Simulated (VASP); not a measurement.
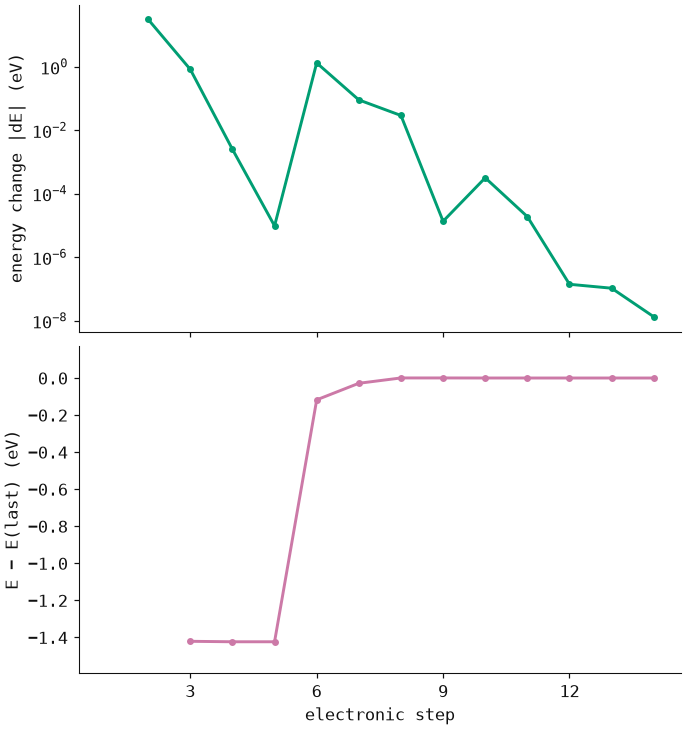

The plot shows the electronic steps of a calculation: energy change |dE|, free energy less its last value. The first two energies lie far off the scale and aren't drawn.

BN (2 atoms in the cell), run with VASP.

INCAR
```
ENCUT = 520.000000
SIGMA = 0.020000
EDIFF = 1.00e-07
GGA = PE
PREC = Accurate
IBRION = -1
ISIF = 2
ISMEAR = -1
NBANDS = 11
NELM = 120
NSW = 0
LASPH = .TRUE.
LCHARG = .FALSE.
LWAVE = .FALSE.
LREAL = .FALSE.
```

KPOINTS
```
KPOINTS created by Atomic Simulation Environment
0
Monkhorst-Pack
15 15 15
0 0 0
```

POSCAR
```
B  N
 1.0000000000000000
     2.5907632342000002    0.0028926952000000   -0.2444864326000000
    -1.2853354387000000    2.2494328870000002    0.2445297637000000
    -0.9630888975000000   -0.9462261302000000    3.3134103185999999
 B   N
   1   1
Cartesian
  1.2992082218720444  2.2388002838966607 -0.0198670452249525
  0.3290223338956540 -0.2077806225303792  3.2083796488443781
```

Q: How did this run end?

A: It converged, after 14 steps. The energy change falls unevenly and jumps up by a factor of two or more twice on the way down, most sharply at step 6 (by about 5 orders of magnitude). The jump at step 6 comes where the charge density, held fixed for the first 5 steps, starts to be updated.

Timing: the VASP run behind this (2 atoms in its input) needed 3.6 min of wall time on one MPI rank of Intel Xeon Platinum 8488C. Command: `mpirun -np 1 vasp_std`. The host was shared, so the time is rough.
